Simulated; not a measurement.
# Foreign atoms in MgO: formation energies and levels

Foreign atoms in MgO (Fm3̄m): C on a Mg site (C_Mg); Cs on a Mg site (Cs_Mg); Au on a Mg site (Au_Mg); Tl on a Mg site (Tl_Mg); B on a Mg site (B_Mg); Ru on a Mg site (Ru_Mg). All were run with r²SCAN. Each line is the lowest formation energy of one defect, its slope the charge, its dots the transition levels. Chemical potentials are those of the pure elements.

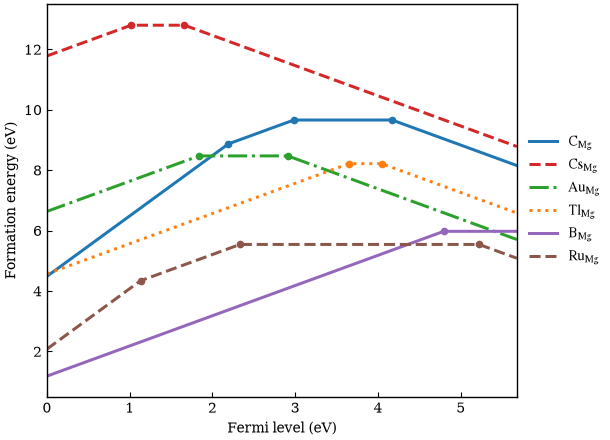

B_Mg is a donor with its level in the gap, 0.88 eV below the conduction edge. C_Mg, Cs_Mg, Au_Mg, Tl_Mg and Ru_Mg can act either way, depending on the Fermi level.

```
defect  charge states  transition levels above the valence edge (eV)
  C_Mg       +2 to −1   +2/+1 at 2.19, +1/0 at 2.98 and 0/−1 at 4.17
 Cs_Mg       +1 to −1                  +1/0 at 1.02 and 0/−1 at 1.66
 Au_Mg       +1 to −1                  +1/0 at 1.84 and 0/−1 at 2.91
 Tl_Mg       +1 to −1                  +1/0 at 3.65 and 0/−1 at 4.04
  B_Mg       +1 to −1                                   +1/0 at 4.79
 Ru_Mg       +2 to −1   +2/+1 at 1.13, +1/0 at 2.33 and 0/−1 at 5.22
```

Charged states carry finite-size corrections of up to 1.77 eV. The gap is 5.68 eV in r²SCAN, as a rule still less than the measured one. Compounds of the foreign elements can set lower chemical potentials, which raises each defect's energy by an amount of its own and leaves its levels alone; so compare slopes and levels rather than heights.

Unless a measurement is named, the values are calculated.

Measured cost of this study's runs, whether or not they are used above, on shared hosts:

| run | level | formula | atoms | charge | k-mesh | cutoff | hardware | runs | wall time |
| --- | --- | --- | --- | --- | --- | --- | --- | --- | --- |
| relaxation of atoms | r2SCAN, spin-polarised | various | 54 | -1 to +1 | 1×1×1 | 500 eV | 4 threads of Arm Neoverse V1 | 7 | 2 to 11 min each |
| relaxation of atoms | r2SCAN | various | 54 | -1 to +2 | 1×1×1 | 500 eV | 4 threads of Arm Neoverse V1 | 8 | 66 s to 3.7 min each |
| SCF and bands | r2SCAN | MgO | 2 | 0 | 3×3×3 to 6×6×6 | 500 eV | 4 threads of Arm Neoverse V1 | 8 | 0.91 to 1.1 s each |
| SCF and fields at the nuclei, from a saved state | r2SCAN, spin-polarised | various | 54 | -1 to +1 | 2×2×2 | 500 eV | 4 threads of Arm Neoverse V1 | 7 | 2.3 to 3.3 min each |
| SCF, from a saved state | r2SCAN | various | 54 | -1 to +2 | 2×2×2 | 500 eV | 4 threads of Arm Neoverse V1 | 11 | 61 to 69 s each |
| place-levels (post-processing) | r2SCAN | various | 54 | 0 | – | – | 4 threads of Arm Neoverse V1 | 4 | 0.34 to 0.51 s each |
| relaxation of atoms | r2SCAN | CsMg26O27; Mg26RuO27 | 54 | -1 to +2 | 1×1×1 | 500 eV | 4 threads of Arm Neoverse V2 | 4 | 62 s to 5.6 min each |
| relaxation of atoms | r2SCAN, spin-polarised | CsMg26O27; Mg26RuO27 | 54 | -1 to +2 | 1×1×1 | 500 eV | 4 threads of Arm Neoverse V2 | 11 | 1.7 to 6.7 min each |
| SCF and bands | r2SCAN | MgO | 2 | 0 | 3×3×3 to 6×6×6 | 500 eV | 4 threads of Arm Neoverse V2 | 4 | 0.74 to 0.88 s each |
| SCF, from a saved state | r2SCAN | CsMg26O27; Mg26RuO27 | 54 | -1 to +2 | 2×2×2 | 500 eV | 4 threads of Arm Neoverse V2 | 12 | 51 to 79 s each |
| SCF, from a saved state | r2SCAN, spin-polarised | CsMg26O27 | 54 | 0 | 2×2×2 | 500 eV | 4 threads of Arm Neoverse V2 | 3 | 2.5 to 3.3 min each |
| SCF and fields at the nuclei, from a saved state | r2SCAN, spin-polarised | CsMg26O27; Mg26RuO27 | 54 | -1 to +2 | 2×2×2 | 500 eV | 4 threads of Arm Neoverse V2 | 11 | 1.9 to 3.2 min each |
| place-levels (post-processing) | r2SCAN | CsMg26O27; Mg26RuO27 | 54 | 0 | – | – | 4 threads of Arm Neoverse V2 | 2 | 0.36 to 1 s each |
| SCF, from a saved state | r2SCAN, spin-polarised | Mg26AuO27; Mg26TlO27; Mg26BO27 | 54 | 0 | 2×2×2 | 500 eV | 4 threads of Arm Neoverse V1 | 8 | 2.6 to 27 min each |

Each time is that of one step. Some steps read the files of earlier runs, which need not all be listed here.
